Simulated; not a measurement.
# Single-point calculation, with input and output: InSe

- system: InSe (C2/m, 12 atoms in the cell)
- method: DFT, PBEsol, plane waves, PAW, no spin polarisation

The structure derives from an entry of the Crystallography Open Database.

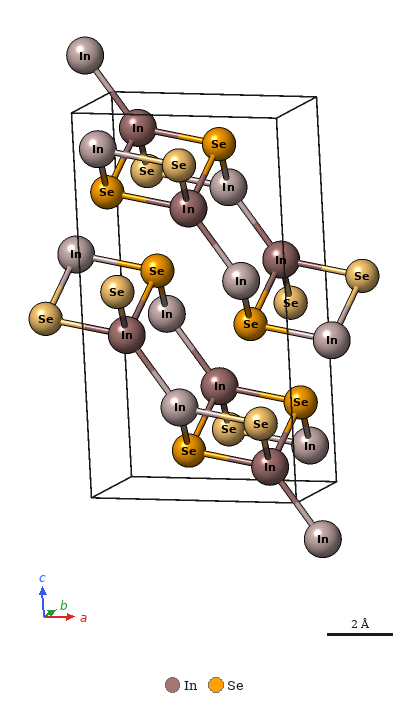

The input geometry (ball-and-stick view of the cell of the calculation, seen slightly off an axis; neighbours outside the cell are drawn fainter). An atom can appear more than once, as a periodic image.

Input file:
```yaml
crystal:
  lattice:
    - [-4.269807734, 2.0552742549, -4.2667954482]
    - [0.0, 4.1105485099, 0.0]
    - [9.0851639015, -2.0552742549, -8.5494755661]
  atoms:
    - { symbol: In, position: [0.4759118131, 0.8858026583, 0.2475171298] }
    - { symbol: In, position: [0.1425784798, 0.8858026583, 0.9141837964] }
    - { symbol: In, position: [0.8092451464, 0.8858026583, 0.5808504631] }
    - { symbol: In, position: [0.1907548536, 0.1141973417, 0.4191495369] }
    - { symbol: In, position: [0.8574215202, 0.1141973417, 0.0858162036] }
    - { symbol: In, position: [0.5240881869, 0.1141973417, 0.7524828702] }
    - { symbol: Se, position: [0.5812094505, 0.6547212196, 0.8906518897] }
    - { symbol: Se, position: [0.2478761172, 0.6547212196, 0.5573185563] }
    - { symbol: Se, position: [0.9145427838, 0.6547212196, 0.223985223] }
    - { symbol: Se, position: [0.0854572162, 0.3452787804, 0.776014777] }
    - { symbol: Se, position: [0.7521238828, 0.3452787804, 0.4426814437] }
    - { symbol: Se, position: [0.4187905495, 0.3452787804, 0.1093481103] }
basis:
  ecutwfc: 420
kpoints:
  mp_grid: { grid: [2, 4, 2] }
hamiltonian:
  xc: pbesol
scf:
  occupations: { method: gaussian, width: 0.05 }
  initial_density: { chi_scale: 0.1 }
output:
  forces: true
  eigenvalues: true
  stress: true
```

Launch command:
```bash
dft run input.yaml --threads 2 --pin off --max-ram 5120MiB --backend cpu --events-out ev --progress --plain --runs-dir out
```

The program's output:
```
Warning: crystal.symmetry: narrowed to the stabiliser of the k-point mesh — unitary ops 12 → 6; excluded 6 operations that carry a point of the 2×4×2 mesh (shift [0, 0, 0]) off the mesh (the run samples exactly the mesh kpoints.mp_grid names, as under crystal.symmetry.detect: false, and its converged state has the mesh's symmetry, not the crystal's; ε∞, the Born charges and the force constants of a linear response (`dielectric:` by the response, `phonons.method: dfpt`) are averaged over those of the crystal's operations that the state keeps within a tolerance, where `mesh_tensors`, `unaveraged_element` or `gamma_mean_max_change_ev_ang2` stands beside them; a row that `dielectric.field_direction` solves alone is averaged likewise, with nothing beside; a Γ-centred mesh of equal divisions is mapped onto itself by every operation and keeps the whole group, as does a half-shifted one under kpoints.further_shifts: images)
Engine: dft, aarch64-unknown-linux-gnu
Pseudopotentials: kind: paw
Pseudopotential: In, paw, valence charge 13, recommended cutoff 420 eV (normal), In.paw
Pseudopotential: Se, paw, valence charge 16, recommended cutoff 420 eV (normal), Se.paw
Functional definition: PBEsol
  exchange = pbesol_x
  correlation = pbesol_c
Crystal: 12 atoms, lattice volume = 309.398 Å³
Basis set: ecut = 420 eV, 6043 PW (Γ), exchange–correlation on 90×60×180 points (8 copies of the dense FFT grid, shifted against one another)
Bands: 105, of which v1, the nominal top of the filled ones, is band 87 counted from 1 (86 counted from 0)
Symmetry: 6 space group operations
k-points: 12 of 16
Non-local potential: In, projectors of the file, l = 0: 2, l = 1: 2, l = 2: 2, l = 3: 2
Non-local potential: Se, projectors of the file, l = 0: 2, l = 1: 2, l = 2: 3, l = 3: 1
PAW form: soft (Blöchl's): semilocal exchange-correlation on the pseudo side does not see the compensation charge
PAW frozen core: In, regenerated for the run's functional, and the local potential with it (the file was generated under x = pbe(κ = 0.804, μ = 0.2195149727645171), c = pbe(β = 0.06672455060314922))
PAW frozen core: Se, regenerated for the run's functional, and the local potential with it (the file was generated under x = pbe(κ = 0.804, μ = 0.2195149727645171), c = pbe(β = 0.06672455060314922))
PAW one-centre angular grid: In, 590 points (default); XC on 64 Gauss nodes
PAW one-centre angular grid: Se, 590 points (default); XC on 64 Gauss nodes
Initial density: superposition of atomic densities (chi_scale 0.1, normalization cell, long waves kept (reshape's long-wave potential 0.02 eV rms))
Initial wavefunctions: pseudopotential atomic-orbital guess
Functional: x = pbesol(κ = 0.804, μ = 0.12345679012345678), c = pbesol(β = 0.046)
SCF iter   1: F=—  HF=-65706.215714 eV  |F-HF|=—  |Δ(HF+E_count)|=         —  Δρ=4.08e-2  dr2=8.32e0  ethr=3.10e-3  ⟨swp⟩=6.1  Hψ=4802  notcnv=0  defer=8
preconditioner: auto → Resta (q_TF=auto, 2.479 Å⁻¹)  ε∞=3.4  [insulator: Δε(μ)=0.745 eV  Ē_g=14.457 eV  σ=0.050 eV  W_gap=1.00  n_scr=84 (ndim 8)  ℏωp=22.5 eV  f_vac=0.000  D(μ)=0.00/eV (n_scr^D=0)  ε∞_Penn≈3.4]
SCF iter   2: F=—  HF=-65704.075090 eV  |F-HF|=—  |Δ(HF+E_count)|=    2.14e0  Δρ=1.83e-2  dr2=1.65e0  ethr=3.10e-3  ⟨swp⟩=3.6  Hψ=2231  notcnv=0  defer=142
SCF iter   3: F=—  HF=-65703.468659 eV  |F-HF|=—  |Δ(HF+E_count)|=   6.06e-1  Δρ=3.62e-3  dr2=4.14e-2  ethr=9.49e-4  ⟨swp⟩=3.0  Hψ=1462  notcnv=0  defer=142
SCF iter   4: F=—  HF=-65703.457273 eV  |F-HF|=—  |Δ(HF+E_count)|=   1.14e-2  Δρ=1.10e-3  dr2=4.42e-3  ethr=2.38e-5  ⟨swp⟩=2.0  Hψ=2460  notcnv=0  defer=82
automatic band count: iteration 4 solves 100 bands in place of 105: the levels show a gap, and the empty bands left out lie too high to hold charge; the band table lists the bands solved (type scf.n_extra_bands for more)
SCF iter   5: F=—  HF=-65703.456927 eV  |F-HF|=—  |Δ(HF+E_count)|=   3.47e-4  Δρ=3.63e-4  dr2=5.20e-4  ethr=2.54e-6  ⟨swp⟩=2.0  Hψ=2162  notcnv=0  defer=82
SCF iter   6: F=—  HF=-65703.457031 eV  |F-HF|=—  |Δ(HF+E_count)|=   1.04e-4  Δρ=9.17e-5  dr2=2.93e-5  ethr=2.99e-7  ⟨swp⟩=3.0  Hψ=2162  notcnv=0  defer=82
SCF iter   7: F=—  HF=-65703.457082 eV  |F-HF|=—  |Δ(HF+E_count)|=   5.15e-5  Δρ=1.34e-5  dr2=5.57e-7  ethr=1.68e-8  ⟨swp⟩=2.7  Hψ=1888  notcnv=0  defer=82
SCF iter   8: F=-65703.457083 eV  HF=-65703.457083 eV  |F-HF|=1.08e-8  |Δ(HF+E_count)|=   5.25e-7  Δρ=3.57e-6  dr2=4.25e-8  ethr=5.75e-11  ⟨swp⟩=10.8  Hψ=5280  notcnv=0
SCF 1 converged in 8 iterations: F = -65703.457083 eV  dr2 = 4.25e-8
  greatest PAW one-centre occupation: 1.000 electrons in one spin orbital (limit 2), on the Se atom at site 11 (counted from 0), in its partial waves of l = 2
SCF converged after 8 iterations
Free energy (F): -65703.457083 eV
Harris-Foulkes:  -65703.457083 eV  (|F-HF|=1.08e-8)
Internal energy: -65703.457083 eV  (E = F + TS)
E sigma→0 (E₀):  -65703.457083 eV
Fermi energy:    8.940520 eV
--- Per-component energies (eV) ---
  E_band       = -2484.811650
  E_kinetic    = 2169.038602
  E_local      = -21746.898659  (includes V_loc(G=0)·N_el)
  E_nonlocal   = -1344.730304
  E_hartree    = 10067.268831
  E_xc         = -1900.718875
  E_vxc        = -1187.602207  (∫ρ·V_xc dr)
  E_paw        = -35710.920890  (= ΣΔE_a)
  E_vpaw       = -509.150860  (= ΣTr[D̂ρ^β])
  E_aug_tail   = -0.003475  (compensation charges beyond the density's cutoff)
  E_ewald      = -17243.958431
  E_core_change = 7.466118  (= ΣΔE_core)
  E_smearing   = -0.000000  (= −TS)
  E_closure    = 0.000000  (closes the sum)
  Σ components = -65703.457083   (vs F -65703.457083, Δ=0.00e0)
--- Forces (eV/Å), atoms counted from 1 ---
  atom   1  In     0.01374047    -0.01098163     0.01663968
  atom   2  In     0.01374047    -0.01098163     0.01663968
  atom   3  In     0.01374047    -0.01098163     0.01663968
  atom   4  In    -0.01374047     0.01098163    -0.01663968
  atom   5  In    -0.01374047     0.01098163    -0.01663968
  atom   6  In    -0.01374047     0.01098163    -0.01663968
  atom   7  Se    -0.17585516    -0.09441250     0.02409640
  atom   8  Se    -0.17585516    -0.09441250     0.02409640
  atom   9  Se    -0.17585516    -0.09441250     0.02409640
  atom  10  Se     0.17585516     0.09441250    -0.02409640
  atom  11  Se     0.17585516     0.09441250    -0.02409640
  atom  12  Se     0.17585516     0.09441250    -0.02409640
  max |Σ_I F_I| component: 5.55e-17 eV/Å
--- Stress (GPa, compression-positive) ---
       -0.315181      -0.168614       0.107961
       -0.168614       0.069569       0.255693
        0.107961       0.255693      -0.140257
  P = ⅓ Tr σ = -0.1286 GPa (-1.286 kbar)
--- Band table (eV; the first three rows and the last of 12) ---
  k-point 0: bands = ["-38.7637", "-38.7637", "-38.7636", "-38.7627", "-38.7625", "-38.7625", "-38.7610", "-38.7610", "-38.7608", "-38.7605", "-38.7603", "-38.7603", "-38.7464", "-38.7464", "-38.7464", "-38.7461", "-38.7461", "-38.7461", "-38.7387", "-38.7386", "-38.7386", "-38.7384", "-38.7384", "-38.7383", "-38.7331", "-38.7331", "-38.7330", "-38.7330", "-38.7329", "-38.7329", "-6.0924", "-6.0919", "-6.0919", "-5.9859", "-5.9251", "-5.9251", "-5.8190", "-5.8190", "-5.7629", "-5.7629", "-5.7537", "-5.7380", "-5.7299", "-5.7299", "-5.7064", "-5.7064", "-5.7009", "-5.6958", "-5.6600", "-5.6576", "-5.6576", "-5.6139", "-5.6139", "-5.5891", "-5.5716", "-5.5053", "-5.5053", "-5.4267", "-5.4226", "-5.4226", "-5.0711", "-4.6408", "-4.6408", "-3.3590", "-3.3590", "-3.0632", "2.4894", "2.4894", "3.2875", "3.2875", "3.8607", "4.2928", "4.7975", "5.2590", "5.2590", "5.8760", "6.1514", "6.4972", "6.4972", "6.6579", "7.0143", "7.1955", "7.1955", "7.2239", "7.2239", "8.5288", "8.5288", "9.7497", "9.7497", "11.1449", "11.2525", "11.2525", "11.8935", "12.2609", "12.2609", "12.3993", "12.5786", "12.5786", "13.4974", "13.7112"]
  k-point 1: bands = ["-38.7637", "-38.7636", "-38.7636", "-38.7626", "-38.7626", "-38.7625", "-38.7610", "-38.7609", "-38.7609", "-38.7604", "-38.7604", "-38.7603", "-38.7465", "-38.7464", "-38.7464", "-38.7461", "-38.7461", "-38.7461", "-38.7387", "-38.7387", "-38.7385", "-38.7385", "-38.7383", "-38.7383", "-38.7331", "-38.7330", "-38.7330", "-38.7329", "-38.7329", "-38.7329", "-6.0935", "-6.0935", "-6.0898", "-5.9702", "-5.9702", "-5.8773", "-5.8356", "-5.8111", "-5.7790", "-5.7790", "-5.7379", "-5.7364", "-5.7364", "-5.7105", "-5.7105", "-5.7066", "-5.7066", "-5.6997", "-5.6602", "-5.6602", "-5.6565", "-5.6231", "-5.5880", "-5.5880", "-5.5533", "-5.5533", "-5.4863", "-5.4250", "-5.4250", "-5.4219", "-4.9433", "-4.9433", "-4.4390", "-3.5104", "-3.1485", "-3.1485", "2.0927", "3.0634", "3.4616", "3.4616", "3.8614", "3.8614", "4.5420", "4.5420", "5.9228", "6.2267", "6.2267", "6.5430", "6.5430", "6.8982", "6.9307", "7.1259", "7.1259", "7.3050", "7.5679", "7.5679", "8.1179", "10.5013", "10.5013", "10.5190", "11.4767", "11.6129", "11.6895", "11.6895", "12.2847", "12.2847", "12.4318", "12.7998", "12.7998", "13.4566"]
  k-point 2: bands = ["-38.7637", "-38.7636", "-38.7636", "-38.7626", "-38.7626", "-38.7625", "-38.7610", "-38.7609", "-38.7608", "-38.7605", "-38.7605", "-38.7604", "-38.7465", "-38.7464", "-38.7463", "-38.7462", "-38.7461", "-38.7460", "-38.7387", "-38.7386", "-38.7386", "-38.7384", "-38.7384", "-38.7384", "-38.7330", "-38.7330", "-38.7330", "-38.7329", "-38.7329", "-38.7329", "-6.1098", "-6.0977", "-6.0755", "-5.9825", "-5.9775", "-5.9247", "-5.9095", "-5.9044", "-5.8824", "-5.7870", "-5.7866", "-5.7690", "-5.7476", "-5.7092", "-5.7061", "-5.6879", "-5.6799", "-5.6704", "-5.6646", "-5.6607", "-5.6587", "-5.6038", "-5.6001", "-5.5973", "-5.5590", "-5.5456", "-5.5400", "-5.4091", "-5.4048", "-5.3995", "-4.5868", "-4.2316", "-4.1420", "-3.3370", "-3.2474", "-3.1475", "2.4934", "2.7636", "2.9094", "3.4575", "3.6863", "3.8041", "4.4789", "4.7797", "4.8836", "4.9076", "5.5538", "5.8510", "5.9378", "6.6963", "6.7770", "6.9058", "6.9783", "7.4137", "7.6249", "7.7190", "7.8964", "10.0802", "10.4384", "11.0752", "11.2091", "11.5817", "11.7910", "12.2285", "12.4311", "12.4720", "12.8732", "13.2608", "13.3995", "13.8297"]
  k-point 11: bands = ["-38.7636", "-38.7636", "-38.7635", "-38.7625", "-38.7625", "-38.7625", "-38.7609", "-38.7609", "-38.7608", "-38.7606", "-38.7605", "-38.7605", "-38.7464", "-38.7463", "-38.7463", "-38.7462", "-38.7462", "-38.7461", "-38.7385", "-38.7385", "-38.7385", "-38.7385", "-38.7385", "-38.7385", "-38.7330", "-38.7330", "-38.7330", "-38.7328", "-38.7328", "-38.7328", "-6.1019", "-6.1019", "-6.0658", "-6.0658", "-6.0632", "-6.0245", "-5.9312", "-5.9312", "-5.8809", "-5.7999", "-5.7845", "-5.7845", "-5.7133", "-5.7132", "-5.7132", "-5.6903", "-5.6704", "-5.6704", "-5.6380", "-5.6355", "-5.6355", "-5.6164", "-5.5979", "-5.5979", "-5.5662", "-5.5662", "-5.5486", "-5.3863", "-5.3844", "-5.3844", "-3.8482", "-3.6066", "-3.6066", "-3.5027", "-3.3513", "-3.3513", "1.9750", "2.4684", "2.4684", "3.0380", "3.3030", "3.3030", "4.5975", "4.5975", "5.4627", "5.4627", "6.0209", "6.0336", "6.0336", "6.2331", "6.2331", "6.4029", "6.8328", "6.9839", "6.9839", "7.0240", "7.3647", "10.0895", "10.3323", "10.3323", "10.9579", "11.7322", "11.7865", "11.7865", "11.9268", "12.1793", "12.1793", "12.8542", "13.4933", "13.4933"]
```

Results in brief:

- outcome: converged
- space group (tolerance 0.01 Å): C2/m (12)
- electrons treated: 174
- free energy: −65703.4571 eV
- Fermi energy: 8.941 eV
- gap on the k-point mesh: 0.82 eV
- pressure: −0.13 GPa
- largest force (length of the vector): 0.201 eV/Å
- hardware: 2 threads of Arm Neoverse V1, 24 GiB of memory available, shared host
- wall time: 14 s (CPU time 27 s)
- peak memory: 0.82 GiB

Notes:

Settings chosen away from the usual ones: scf.initial_density.chi_scale set to 0.1; kpoints.mp_grid.grid set to [2, 4, 2] (from [5, 7, 3]). These settings are looser than, or depart from, a standard set-up, so the numbers are not reference values for this system. The program warns: the k-point mesh lowers the symmetry that the run can use. So coarse a mesh can miss the band edges, so the true gap of this method can be much smaller, or zero.
